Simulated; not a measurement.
# CdSe: from ε₂ to the dielectric constant ε∞

Cadmoselite (CdSe), hexagonal, space group P6₃mc (No. 186), a = 4.300 Å and c = 7.020 Å. The response was computed with PBE, from independent transitions between the bands, on a mesh of 9 × 9 × 4 k-points, with Gaussian lines of 0.25 eV full width. The field points along the optic axis.

By the Kramers–Kronig relation, ε₂ at all energies fixes ε₁ at zero, which with the ions held still is ε∞.

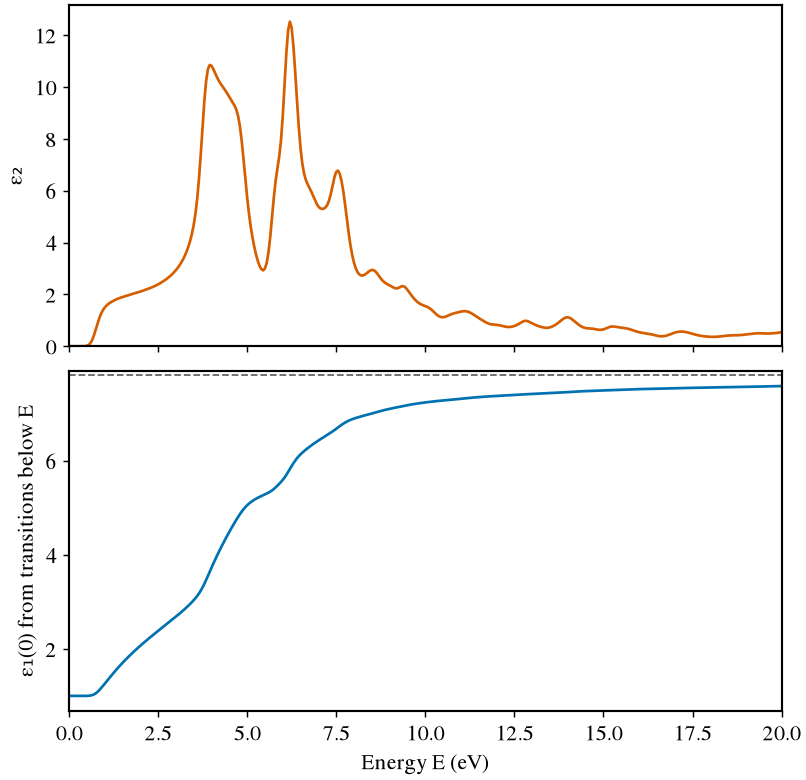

The lower curve adds up the transitions by ε₁(0) = 1 + (2/π) ∫ ε₂(E)/E dE, from zero to the energy on the axis. The dashed line marks where the run's own curve of ε₁ starts, 7.83. Half of what exceeds 1 is reached at 4.4 eV; transitions above 8 eV add 0.93. The integral ends at 7.59, so a small part comes from transitions beyond the plot. Weighted with E instead of 1/E, the same integral counts electrons: up to 20 eV it comes to 8.8 electrons for each CdSe.

Without local fields ε∞ as a rule comes out larger than with them. The attraction between electron and hole is left out; it would move strength to lower energies. Since PBE tends to underestimate gaps, a measured ε∞ is probably lower.

The run (SCF and optical response, PBE, CdSe, 4 atoms, k-mesh 6×6×3, cutoff 420 eV, dense mesh 9×9×4) took 2 min on 4 threads of Arm Neoverse V1, shared host.
